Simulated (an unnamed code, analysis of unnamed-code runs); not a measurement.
## The self-interstitial Li_i (4-fold void) in Li2ZnCl4 (Fd-3m) at charge −1

One charge state (−1) of a self-interstitial in Li2ZnCl4 (Fd-3m), run in a cell of 56 host atoms with 1 Li put in.

Method: plane-wave PAW DFT, PBEsol; relaxation and single points of a defect supercell at fixed charge in a uniform background, in the unnamed code.

### 1. The starting structure

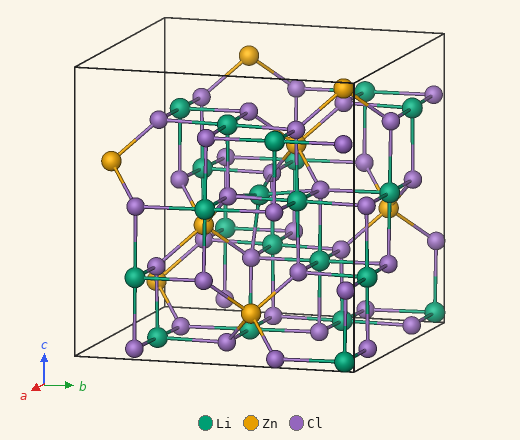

The cell as given, slightly off an axis (lithium teal, zinc orange, chlorine purple). Some periodic images of atoms are drawn too.

The cell holds 57 atoms: 17 Li, 8 Zn and 32 Cl. Cell: a = 10.232 Å, b = 10.232 Å, c = 10.232 Å, α = 90.0°, β = 90.0°, γ = 90.0°. It derives from Li2ZnCl4 (space group Fd-3m). Nearest the centre at fractional (0.125, 0.409, 0.341): Li57 at 0.00 Å, Zn21 at 2.27 Å, Zn18 at 2.27 Å, Cl49 at 2.27 Å, Cl46 at 2.27 Å, Cl31 at 2.64 Å, Cl33 at 2.64 Å, Cl41 at 2.96 Å. The cell carries charge −1.

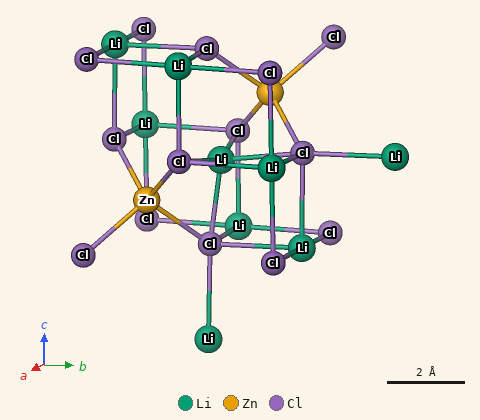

The atoms within 5 Å of the centre.

Known beforehand: the electronic dielectric constant, 3.24, and the static one, 8.04, from a response run on this crystal (DFPT, PBEsol) at that run's own cell.

The cell's shortest repeat is 10.2 Å.

### 2. Relaxing the atoms, PBEsol

Random displacements of about 0.05 Å break the site symmetry at the start, so that the relaxation can reach a distorted minimum if there is one. Forces are taken at the zone centre alone. The cell holds 1 electron more than the neutral one, with a uniform background that keeps it neutral on the whole.

Contents of qm1.relax_smeared/input.yaml:

```yaml
crystal:
  lattice:
    - [10.23227833, 0.0, 0.0]
    - [0.0, 10.23227833, 0.0]
    - [0.0, 0.0, 10.23227833]
  atoms:
    - { symbol: Li, position: [0.375, 0.375, 0.625] }
    - { symbol: Li, position: [0.375, 0.875, 0.125] }
    - { symbol: Li, position: [0.875, 0.375, 0.125] }
    - { symbol: Li, position: [0.875, 0.875, 0.625] }
    - { symbol: Li, position: [0.375, 0.125, 0.875] }
    - { symbol: Li, position: [0.375, 0.625, 0.375] }
    - { symbol: Li, position: [0.875, 0.125, 0.375] }
    - { symbol: Li, position: [0.875, 0.625, 0.875] }
    - { symbol: Li, position: [0.125, 0.125, 0.625] }
    - { symbol: Li, position: [0.125, 0.625, 0.125] }
    - { symbol: Li, position: [0.625, 0.125, 0.125] }
    - { symbol: Li, position: [0.625, 0.625, 0.625] }
    - { symbol: Li, position: [0.125, 0.375, 0.875] }
    - { symbol: Li, position: [0.125, 0.875, 0.375] }
    - { symbol: Li, position: [0.625, 0.375, 0.375] }
    - { symbol: Li, position: [0.625, 0.875, 0.875] }
    - { symbol: Zn, position: [0.0, 0.0, 0.0] }
    - { symbol: Zn, position: [0.0, 0.5, 0.5] }
    - { symbol: Zn, position: [0.5, 0.0, 0.5] }
    - { symbol: Zn, position: [0.5, 0.5, 0.0] }
    - { symbol: Zn, position: [0.25, 0.25, 0.25] }
    - { symbol: Zn, position: [0.25, 0.75, 0.75] }
    - { symbol: Zn, position: [0.75, 0.25, 0.75] }
    - { symbol: Zn, position: [0.75, 0.75, 0.25] }
    - { symbol: Cl, position: [0.37837204, 0.12162796, 0.12162796] }
    - { symbol: Cl, position: [0.37837204, 0.62162796, 0.62162796] }
    - { symbol: Cl, position: [0.87837204, 0.12162796, 0.62162796] }
    - { symbol: Cl, position: [0.87837204, 0.62162796, 0.12162796] }
    - { symbol: Cl, position: [0.37162796, 0.37162796, 0.87162796] }
    - { symbol: Cl, position: [0.37162796, 0.87162796, 0.37162796] }
    - { symbol: Cl, position: [0.87162796, 0.37162796, 0.37162796] }
    - { symbol: Cl, position: [0.87162796, 0.87162796, 0.87162796] }
    - { symbol: Cl, position: [0.37837204, 0.37837204, 0.37837204] }
    - { symbol: Cl, position: [0.37837204, 0.87837204, 0.87837204] }
    - { symbol: Cl, position: [0.87837204, 0.37837204, 0.87837204] }
    - { symbol: Cl, position: [0.87837204, 0.87837204, 0.37837204] }
    - { symbol: Cl, position: [0.37162796, 0.12837204, 0.62837204] }
    - { symbol: Cl, position: [0.37162796, 0.62837204, 0.12837204] }
    - { symbol: Cl, position: [0.87162796, 0.12837204, 0.12837204] }
    - { symbol: Cl, position: [0.87162796, 0.62837204, 0.62837204] }
    - { symbol: Cl, position: [0.12837204, 0.37162796, 0.62837204] }
    - { symbol: Cl, position: [0.12837204, 0.87162796, 0.12837204] }
    - { symbol: Cl, position: [0.62837204, 0.37162796, 0.12837204] }
    - { symbol: Cl, position: [0.62837204, 0.87162796, 0.62837204] }
    - { symbol: Cl, position: [0.12837204, 0.12837204, 0.87162796] }
    - { symbol: Cl, position: [0.12837204, 0.62837204, 0.37162796] }
    - { symbol: Cl, position: [0.62837204, 0.12837204, 0.37162796] }
    - { symbol: Cl, position: [0.62837204, 0.62837204, 0.87162796] }
    - { symbol: Cl, position: [0.12162796, 0.37837204, 0.12162796] }
    - { symbol: Cl, position: [0.12162796, 0.87837204, 0.62162796] }
    - { symbol: Cl, position: [0.62162796, 0.37837204, 0.62162796] }
    - { symbol: Cl, position: [0.62162796, 0.87837204, 0.12162796] }
    - { symbol: Cl, position: [0.12162796, 0.12162796, 0.37837204] }
    - { symbol: Cl, position: [0.12162796, 0.62162796, 0.87837204] }
    - { symbol: Cl, position: [0.62162796, 0.12162796, 0.87837204] }
    - { symbol: Cl, position: [0.62162796, 0.62162796, 0.37837204] }
    - { symbol: Li, position: [0.125, 0.408707, 0.341293] }
  host:
    repeats: [1, 1, 1]
    atoms:
      - { symbol: Li, position: [0.375, 0.375, 0.625] }
      - { symbol: Li, position: [0.375, 0.875, 0.125] }
      # ... 54 more atoms of the perfect host
total_charge: -1
basis:
  ecutwfc: 420
  xc_grid: 2
hamiltonian:
  xc: pbesol
  pseudopotentials: { kind: paw, paw: { folder: soft_1 }, xc_functional: pbe }
kpoints:
  mp_grid: { grid: [1, 1, 1] }
scf:
  occupations: { method: fermi_dirac, width: 0.01 }
  max_iter: 60
output:
  forces: true
  charged_corrections:
    epsilon: 3.24
    static_epsilon: 8.04
    defect_position: [0.125, 0.408707, 0.341293]
relax:
  f_tol: 0.01
  max_steps: 80
  random_displacement: { amplitude: 0.05, seed: 6031 }
checkpoint:
  write: "../qm1.relax_smeared.run"
  compress: false
  write_wavefunctions: true
  write_every: 100000
```

Started as:

```
$ dft run input.yaml --threads 4 --pin off --max-ram 7536MiB --backend cpu --events-out ev --progress --plain --runs-dir out
```

Numbers of over 12 decimals in the logs are rounded to 6 here.

Output:

```text
[... repeated set-up lines and file paths are left out, and long positions are rounded to six places ...]
Engine: dft, aarch64-unknown-linux-gnu
Pseudopotentials: kind: paw
Pseudopotential: Li, paw, valence charge 3, recommended cutoff 420 eV (normal), soft_1/Li.paw
Pseudopotential: Zn, paw, valence charge 12, recommended cutoff 420 eV (normal), soft_1/Zn.paw
Pseudopotential: Cl, paw, valence charge 7, recommended cutoff 420 eV (normal), soft_1/Cl.paw
Functional definition: PBEsol
  exchange = pbesol_x
  correlation = pbesol_c
Crystal: 57 atoms, lattice volume = 1071.315 Å³
Basis set: ecut = 420 eV, 20863 PW (Γ), exchange–correlation on 144×144×144 points (8 copies of the dense FFT grid, shifted against one another)
Bands: 243, of which v1, the nominal top of the filled ones, is band 186 counted from 1 (185 counted from 0)
Symmetry: 1 space group operations
k-points: 1
Non-local potential: Li, projectors of the file, l = 0: 3, l = 1: 2, l = 2: 1
Non-local potential: Zn, projectors of the file, l = 0: 2, l = 1: 2, l = 2: 3, l = 3: 1
Non-local potential: Cl, projectors of the file, l = 0: 2, l = 1: 2, l = 2: 1
PAW form: soft (Blöchl's): semilocal exchange-correlation on the pseudo side does not see the compensation charge
PAW frozen core: Zn, regenerated for the run's functional, and the local potential with it (the file was generated under x = pbe(κ = 0.804, μ = 0.219515), c = pbe(β = 0.066725))
PAW frozen core: Cl, regenerated for the run's functional, and the local potential with it (the file was generated under x = pbe(κ = 0.804, μ = 0.219515), c = pbe(β = 0.066725))
PAW one-centre angular grid: Li, 110 points (default); XC on 64 Gauss nodes
PAW one-centre angular grid: Zn, 590 points (default); XC on 64 Gauss nodes
PAW one-centre angular grid: Cl, 110 points (default); XC on 64 Gauss nodes
Initial density: superposition of atomic densities (chi_scale 0.1, normalization cell, long waves kept (reshape's long-wave potential 0.22 eV rms))
Initial wavefunctions: pseudopotential atomic-orbital guess
Functional: x = pbesol(κ = 0.804, μ = 0.123457), c = pbesol(β = 0.046)
SCF iter   1: F=—  HF=-63738.418223 eV  |F-HF|=—  |Δ(HF+E_count)|=         —  Δρ=8.00e-2  dr2=4.88e1  ethr=3.10e-3  ⟨swp⟩=8.0  Hψ=1316  notcnv=0  defer=43
preconditioner: auto → Resta (q_TF=auto, 2.287 Å⁻¹)  ε∞=3.4  [insulator: Δε(μ)=0.067 eV  Ē_g=13.497 eV  σ=0.010 eV  W_gap=0.93  n_scr=202 (ndim 8)  ℏωp=20.9 eV  f_vac=0.000  D(μ)=13.22/eV (n_scr^D=56)  ε∞_Penn≈3.4]
SCF iter   2: F=—  HF=-63723.326761 eV  |F-HF|=—  |Δ(HF+E_count)|=    1.51e1  Δρ=1.41e-2  dr2=2.58e0  ethr=3.10e-3  ⟨swp⟩=5.0  Hψ=568  notcnv=0  defer=50
SCF iter   3: F=—  HF=-63721.688587 eV  |F-HF|=—  |Δ(HF+E_count)|=    1.64e0  Δρ=1.04e-2  dr2=1.37e0  ethr=6.92e-4  ⟨swp⟩=3.0  Hψ=426  notcnv=0  defer=50
SCF iter   4: F=—  HF=-63721.540702 eV  |F-HF|=—  |Δ(HF+E_count)|=   1.48e-1  Δρ=5.73e-3  dr2=2.93e-1  ethr=3.69e-4  ⟨swp⟩=3.0  Hψ=343  notcnv=0  defer=50
SCF iter   5: F=—  HF=-63721.646162 eV  |F-HF|=—  |Δ(HF+E_count)|=   1.05e-1  Δρ=4.05e-3  dr2=3.88e-1  ethr=7.86e-5  ⟨swp⟩=3.0  Hψ=339  notcnv=0  defer=50
SCF iter   6: F=—  HF=-63721.625996 eV  |F-HF|=—  |Δ(HF+E_count)|=   2.02e-2  Δρ=1.55e-3  dr2=1.55e-2  ethr=7.86e-5  ⟨swp⟩=2.0  Hψ=337  notcnv=0  defer=50
SCF iter   7: F=—  HF=-63721.623518 eV  |F-HF|=—  |Δ(HF+E_count)|=   2.48e-3  Δρ=5.53e-4  dr2=3.04e-3  ethr=4.17e-6  ⟨swp⟩=3.0  Hψ=338  notcnv=0  defer=50
SCF iter   8: F=—  HF=-63721.624155 eV  |F-HF|=—  |Δ(HF+E_count)|=   6.37e-4  Δρ=3.11e-4  dr2=6.22e-4  ethr=8.18e-7  ⟨swp⟩=2.0  Hψ=333  notcnv=0  defer=50
SCF iter   9: F=—  HF=-63721.626040 eV  |F-HF|=—  |Δ(HF+E_count)|=   1.89e-3  Δρ=8.67e-5  dr2=7.67e-5  ethr=1.67e-7  ⟨swp⟩=2.0  Hψ=380  notcnv=0  defer=50
SCF iter  10: F=—  HF=-63721.626044 eV  |F-HF|=—  |Δ(HF+E_count)|=   4.00e-6  Δρ=2.96e-5  dr2=9.24e-6  ethr=2.06e-8  ⟨swp⟩=2.0  Hψ=330  notcnv=0  defer=50
SCF iter  11: F=-63721.626044 eV  HF=-63721.626044 eV  |F-HF|=1.24e-7  |Δ(HF+E_count)|=   7.64e-8  Δρ=1.12e-5  dr2=1.30e-6  ethr=6.72e-10  ⟨swp⟩=5.0  Hψ=749  notcnv=0
SCF 1 converged in 11 iterations: F = -63721.626044 eV  dr2 = 1.30e-6
  greatest PAW one-centre occupation: 1.000 electrons in one spin orbital (limit 2), on the Li atom at site 56 (counted from 0), in its partial waves of l = 0
relax step   1: F+E_penalty+E_count = -63721.62604397 eV  Δ(F+E_penalty+E_count) = +0.000e0 eV  max|allowed force component| = 1.432e0 eV/Å  Δτ_max = 0.0000 Å  (11 SCF iters, dr2 threshold 2.50e-6 eV, accepted)
[... the SCF cycles and remarks between the steps are left out from here to the last step ...]
relax step   2: F+E_penalty+E_count = -63722.37823043 eV  Δ(F+E_penalty+E_count) = -7.522e-1 eV  max|allowed force component| = 8.704e-1 eV/Å  Δτ_max = 0.1732 Å  (6 SCF iters, dr2 threshold 1.00e-4 eV, accepted)
relax step   3: F+E_penalty+E_count = -63722.73094742 eV  Δ(F+E_penalty+E_count) = -3.527e-1 eV  max|allowed force component| = 1.776e-1 eV/Å  Δτ_max = 0.1918 Å  (6 SCF iters, dr2 threshold 4.73e-5 eV, accepted)
relax step   4: F+E_penalty+E_count = -63722.78479581 eV  Δ(F+E_penalty+E_count) = -5.385e-2 eV  max|allowed force component| = 4.969e-2 eV/Å  Δτ_max = 0.2000 Å  (7 SCF iters, dr2 threshold 1.97e-6 eV, accepted)
relax step   5: F+E_penalty+E_count = -63722.79247282 eV  Δ(F+E_penalty+E_count) = -7.677e-3 eV  max|allowed force component| = 9.396e-3 eV/Å  Δτ_max = 0.1275 Å  (7 SCF iters, dr2 threshold 1.54e-7 eV, accepted)
relax step   6: F+E_penalty+E_count = -63722.79247290 eV  Δ(F+E_penalty+E_count) = -7.756e-8 eV  max|allowed force component| = 9.291e-3 eV/Å  Δτ_max = 0.0000 Å  (6 SCF iters, accepted)
relax step   7: F+E_penalty+E_count = -63722.79264294 eV  Δ(F+E_penalty+E_count) = -1.700e-4 eV  max|allowed force component| = 1.785e-2 eV/Å  Δτ_max = 0.0501 Å  (7 SCF iters, accepted)
relax step   8: F+E_penalty+E_count = -63722.79278452 eV  Δ(F+E_penalty+E_count) = -1.416e-4 eV  max|allowed force component| = 1.069e-2 eV/Å  Δτ_max = 0.0087 Å  (6 SCF iters, dr2 threshold 3.12e-7 eV, accepted)
relax step   9: F+E_penalty+E_count = -63722.79339540 eV  Δ(F+E_penalty+E_count) = -6.109e-4 eV  max|allowed force component| = 9.571e-3 eV/Å  Δτ_max = 0.0145 Å  (8 SCF iters, accepted)
relax step  10: F+E_penalty+E_count = -63722.79407437 eV  Δ(F+E_penalty+E_count) = -6.790e-4 eV  max|allowed force component| = 1.327e-2 eV/Å  Δτ_max = 0.0044 Å  (7 SCF iters, accepted)
relax step  11: F+E_penalty+E_count = -63722.80496047 eV  Δ(F+E_penalty+E_count) = -1.089e-2 eV  max|allowed force component| = 8.157e-2 eV/Å  Δτ_max = 0.0485 Å  (10 SCF iters, dr2 threshold 1.41e-7 eV, accepted)
relax step  12: F+E_penalty+E_count = -63722.82911034 eV  Δ(F+E_penalty+E_count) = -2.415e-2 eV  max|allowed force component| = 1.369e-1 eV/Å  Δτ_max = 0.0606 Å  (7 SCF iters, dr2 threshold 6.65e-6 eV, accepted)
relax step  13: F+E_penalty+E_count = -63722.79684340 eV  Δ(F+E_penalty+E_count) = +3.227e-2 eV  max|allowed force component| = 2.308e-1 eV/Å  Δτ_max = 0.1958 Å  (8 SCF iters, dr2 threshold 1.87e-5 eV, rejected (line search))
relax step  14: F+E_penalty+E_count = -63722.92636740 eV  Δ(F+E_penalty+E_count) = -9.726e-2 eV  max|allowed force component| = 1.533e-1 eV/Å  Δτ_max = 0.0960 Å  (10 SCF iters, accepted)
relax step  15: F+E_penalty+E_count = -63723.02253646 eV  Δ(F+E_penalty+E_count) = -9.617e-2 eV  max|allowed force component| = 1.097e-1 eV/Å  Δτ_max = 0.0975 Å  (6 SCF iters, dr2 threshold 2.35e-5 eV, accepted)
relax step  16: F+E_penalty+E_count = -63723.09808105 eV  Δ(F+E_penalty+E_count) = -7.554e-2 eV  max|allowed force component| = 9.956e-2 eV/Å  Δτ_max = 0.1500 Å  (7 SCF iters, dr2 threshold 6.16e-6 eV, accepted)
relax step  17: F+E_penalty+E_count = -63723.11065281 eV  Δ(F+E_penalty+E_count) = -1.257e-2 eV  max|allowed force component| = 1.695e-1 eV/Å  Δτ_max = 0.2000 Å  (8 SCF iters, dr2 threshold 5.07e-6 eV, accepted)
relax step  18: F+E_penalty+E_count = -63723.09778127 eV  Δ(F+E_penalty+E_count) = +1.287e-2 eV  max|allowed force component| = 1.342e-1 eV/Å  Δτ_max = 0.0539 Å  (6 SCF iters, dr2 threshold 2.37e-5 eV, rejected (line search))
relax step  19: F+E_penalty+E_count = -63723.12489632 eV  Δ(F+E_penalty+E_count) = -1.424e-2 eV  max|allowed force component| = 8.508e-2 eV/Å  Δτ_max = 0.0270 Å  (9 SCF iters, accepted)
relax step  20: F+E_penalty+E_count = -63723.12866489 eV  Δ(F+E_penalty+E_count) = -3.769e-3 eV  max|allowed force component| = 2.173e-2 eV/Å  Δτ_max = 0.0354 Å  (6 SCF iters, dr2 threshold 1.82e-6 eV, accepted)
relax step  21: F+E_penalty+E_count = -63723.12956151 eV  Δ(F+E_penalty+E_count) = -8.966e-4 eV  max|allowed force component| = 1.220e-2 eV/Å  Δτ_max = 0.0313 Å  (7 SCF iters, accepted)
SCF iter   1: F=—  HF=-63723.128954 eV  |F-HF|=—  |Δ(HF+E_count)|=         —  Δρ=2.32e-4  dr2=5.36e-4  ethr=1.15e-6  ⟨swp⟩=6.0  Hψ=673  notcnv=0  defer=52
SCF iter   2: F=—  HF=-63723.128884 eV  |F-HF|=—  |Δ(HF+E_count)|=   7.00e-5  Δρ=1.16e-4  dr2=1.06e-4  ethr=1.44e-7  ⟨swp⟩=2.0  Hψ=369  notcnv=0  defer=52
SCF iter   3: F=—  HF=-63723.128890 eV  |F-HF|=—  |Δ(HF+E_count)|=   6.39e-6  Δρ=2.02e-5  dr2=4.01e-6  ethr=2.85e-8  ⟨swp⟩=3.0  Hψ=374  notcnv=0  defer=52
SCF iter   4: F=—  HF=-63723.129759 eV  |F-HF|=—  |Δ(HF+E_count)|=   8.69e-4  Δρ=1.72e-5  dr2=1.75e-6  ethr=1.08e-9  ⟨swp⟩=2.0  Hψ=377  notcnv=0  defer=52
SCF iter   5: F=—  HF=-63723.129758 eV  |F-HF|=—  |Δ(HF+E_count)|=   7.05e-7  Δρ=4.53e-6  dr2=1.69e-7  ethr=4.70e-10  ⟨swp⟩=2.0  Hψ=328  notcnv=0  defer=52
SCF iter   6: F=-63723.129758 eV  HF=-63723.129758 eV  |F-HF|=1.35e-8  |Δ(HF+E_count)|=   4.97e-8  Δρ=1.32e-6  dr2=1.77e-8  ethr=2.69e-11  ⟨swp⟩=4.0  Hψ=753  notcnv=0
SCF 22 converged in 6 iterations: F = -63723.129758 eV  dr2 = 1.77e-8
relax step  22: F+E_penalty+E_count = -63723.12975831 eV  Δ(F+E_penalty+E_count) = -1.968e-4 eV  max|allowed force component| = 2.975e-3 eV/Å  Δτ_max = 0.0107 Å  (6 SCF iters, accepted)
NSCF: frozen V_eff on 1 k-points
the band table was solved once a step of the walk had ended and its energy, with any forces and stress, was formed, with the checks that follow a solve (1210 applications of the Hamiltonian). They found nothing against the state; [...]
SCF converged after 6 iterations
Free energy (F): -63723.129758 eV
Harris-Foulkes:  -63723.129758 eV  (|F-HF|=1.35e-8)
Internal energy: -63723.129758 eV  (E = F + TS)
E sigma→0 (E₀):  -63723.129758 eV
Fermi energy:    6.007398 eV
--- Per-component energies (eV) ---
  E_band       = -2141.287866
  E_kinetic    = 6372.152313
  E_local      = -28047.889044  (includes V_loc(G=0)·N_el)
  E_nonlocal   = 7272.203262
  E_hartree    = 10180.592189
  E_xc         = -4192.965307
  E_vxc        = -4340.939359  (∫ρ·V_xc dr)
  E_paw        = -35810.266501  (= ΣΔE_a)
  E_vpaw       = -3758.004269  (= ΣTr[D̂ρ^β])
  E_aug_tail   = 0.005789  (compensation charges beyond the density's cutoff)
  E_ewald      = -19505.851136
  E_core_change = 8.888677  (= ΣΔE_core)
  E_smearing   = -0.000000  (= −TS)
  E_closure    = 0.000000  (closes the sum)
  E_deformation_potential = -10.913734  (in the stress; not in F)
  Σ components = -63723.129758   (vs F -63723.129758, Δ=0.00e0)
--- Forces (eV/Å), atoms counted from 1 ---
  atom   1  Li     0.00021618     0.00015680    -0.00034801
  atom   2  Li    -0.00021677    -0.00149550     0.00028932
  [... 7 atoms left out ...]
  atom  10  Li     0.00037878    -0.00067573     0.00053368
  [... 7 atoms left out ...]
  atom  18  Zn    -0.00010698     0.00059711    -0.00001869
  [... 2 atoms left out ...]
  atom  21  Zn     0.00132351    -0.00155015    -0.00111035
  [... 9 atoms left out ...]
  atom  31  Cl     0.00028634     0.00053295    -0.00057515
  [... 1 atom left out ...]
  atom  33  Cl    -0.00083417    -0.00003130    -0.00024114
  [... 7 atoms left out ...]
  atom  41  Cl     0.00059133     0.00005797    -0.00010302
  [... 4 atoms left out ...]
  atom  46  Cl    -0.00063472    -0.00061149     0.00015532
  [... 2 atoms left out ...]
  atom  49  Cl    -0.00001675     0.00016063     0.00128062
  [... 3 atoms left out ...]
  atom  53  Cl     0.00040005     0.00029953    -0.00054703
  [... 3 atoms left out ...]
  atom  57  Li    -0.00149198     0.00038538     0.00208492
  max |Σ_I F_I| component: 8.44e-5 eV/Å
--- Charged-cell corrections in eV (Makov–Payne, q = -1.000 e, ε = 8.040) ---
  F (periodic)     = -63723.129758  (uncorrected; the corrections below are reported, never added to it)
  E_corr1          = +0.248312  (monopole, q²α_M/2εL)
  F Makov-Payne    = -63722.881446  (F + E_corr1; no measured alignment; for a localised charge, not one spread in a band: unchecked)
  no potential alignment in this run, which stands beside a crystal: run the host's input off dft write-host-input, and read the two finished runs by dft place-levels (neither reads a slab, a wire or a sheet, whose cell leaves a vacuum)
--- Band table (eV) ---
  k-point 0: bands = ["-40.7836", "-40.6913", "-40.6908", "-40.6899", [... 235 left out ...] "11.9200", "12.0181", "12.0363", "12.0385"]
--- Relaxed structure (22 steps of the walk, 20 accepted, 0 SCFs on fresh bases) ---
  F+E_penalty+E_count = -63723.12975831 eV   max|allowed force component| = 2.975e-3 eV/Å
  atoms:
    - { symbol: Li, position: [0.378349, 0.382011, 0.627632] }
    - { symbol: Li, position: [0.383622, 0.859925, 0.115018] }
    [... 7 atoms left out ...]
    - { symbol: Li, position: [0.117599, 0.628894, 0.120054] }
    [... 7 atoms left out ...]
    - { symbol: Zn, position: [-0.014322, 0.513969, 0.512965] }
    [... 2 atoms left out ...]
    - { symbol: Zn, position: [0.287908, 0.213330, 0.210205] }
    [... 9 atoms left out ...]
    - { symbol: Cl, position: [0.873193, 0.377993, 0.376792] }
    [... 1 atom left out ...]
    - { symbol: Cl, position: [0.383807, 0.400777, 0.399732] }
    [... 7 atoms left out ...]
    - { symbol: Cl, position: [0.121796, 0.378004, 0.625511] }
    [... 4 atoms left out ...]
    - { symbol: Cl, position: [0.121821, 0.626295, 0.376781] }
    [... 2 atoms left out ...]
    - { symbol: Cl, position: [0.098695, 0.400988, 0.114571] }
    [... 3 atoms left out ...]
    - { symbol: Cl, position: [0.099525, 0.116630, 0.399114] }
    [... 3 atoms left out ...]
    - { symbol: Li, position: [0.151325, 0.349461, 0.346913] }
```

It took 1.8 min on 4 threads of Arm Neoverse V2, shared host; peak memory 1.1 GiB.

(Part 1 of 2 ends here.)

[Logs are printed without paths, hosts, clocks, repeated set-up lines and the standing remarks that a program may print on its own settings, such as how far it seeks lower states.]

[Hosts, paths, dates, database ids (printed as entryN), source tags and the programs' standing remarks are cut or masked in the printed files.]

[A defect's name tells the site on which it was built; relaxed atoms can leave that site.]

[For some hosts the program warned that the k-mesh of the response run may be too coarse for force constants and the static dielectric constant; such warnings are not shown here.]
